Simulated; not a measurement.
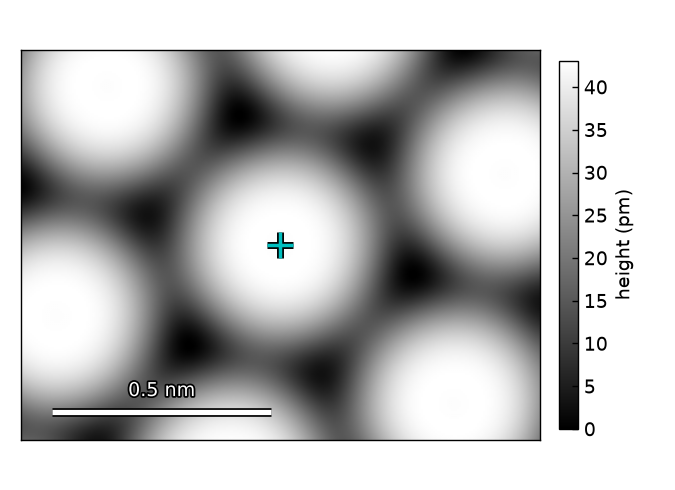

Constant-current image at a set point of 6.2 × 10⁻⁶ e/Å³, sample bias −1.00 V, of Rh(111) (Fm-3m bulk, 4 atomic planes (those closer than 0.6 Å count as one), 7 Å) with one defect or adsorbate in every 2 × 2 cell; the cross marks its site, and a white outline, where drawn, is that cell.

Tersoff–Hamann simulation (s-wave tip); biases are sample biases. Bias windows are sharp sums over the levels of the k mesh.

All numbers here come from DFT PBE, scalar-relativistic, plane waves, PAW. Cutoff 420 eV, 15 × 15 k-points, Gaussian smearing 0.1 eV, dipole correction. The slab is a cut without reconstruction beyond its cell, at the source's lattice constants, with its lower half held fixed and the rest relaxed. The adsorbates repeat every 5.4 Å and interact, so states at the Fermi level and the work function belong to this dense array. The adsorbate kept the symmetry of its starting site, so it may sit on a saddle point. No spin polarisation (the relaxation was started with spin and lost its moment; a magnetic state may still lie lower). The run couldn't confirm all of its levels under its output density. The run warns that the functional's potential is rough in the thin density of the vacuum, where the tip is; weak contrasts and barriers may feel it.

The feature is adsorbed Se. How does it appear, and how does that compare with its true height?

Its site appears as a protrusion about 33 pm above the mean of the area farther than 2.5 Å from it. The adsorbate's highest atom stands 2.1 Å above the topmost substrate atom, so the apparent height is smaller than the geometric one. The brightest spots lie over the adsorbed Se atom; the darkest points are over the sites above the Rh atoms 2.2 Å below the top plane away from the adsorbate.

Cost: of two timed runs behind this (inputs of 17 atoms), the shorter took 6.1 min of wall time and the longer 9.8 min, on 4 threads of Arm Neoverse V2. Among them: PBE relaxation, 9.8 min. Launch command: `dft run input.yaml --threads 4 --pin off --max-ram 8847MiB --backend cpu --events-out ev --progress --plain --runs-dir out`. The hosts were shared, and the program was a development build.
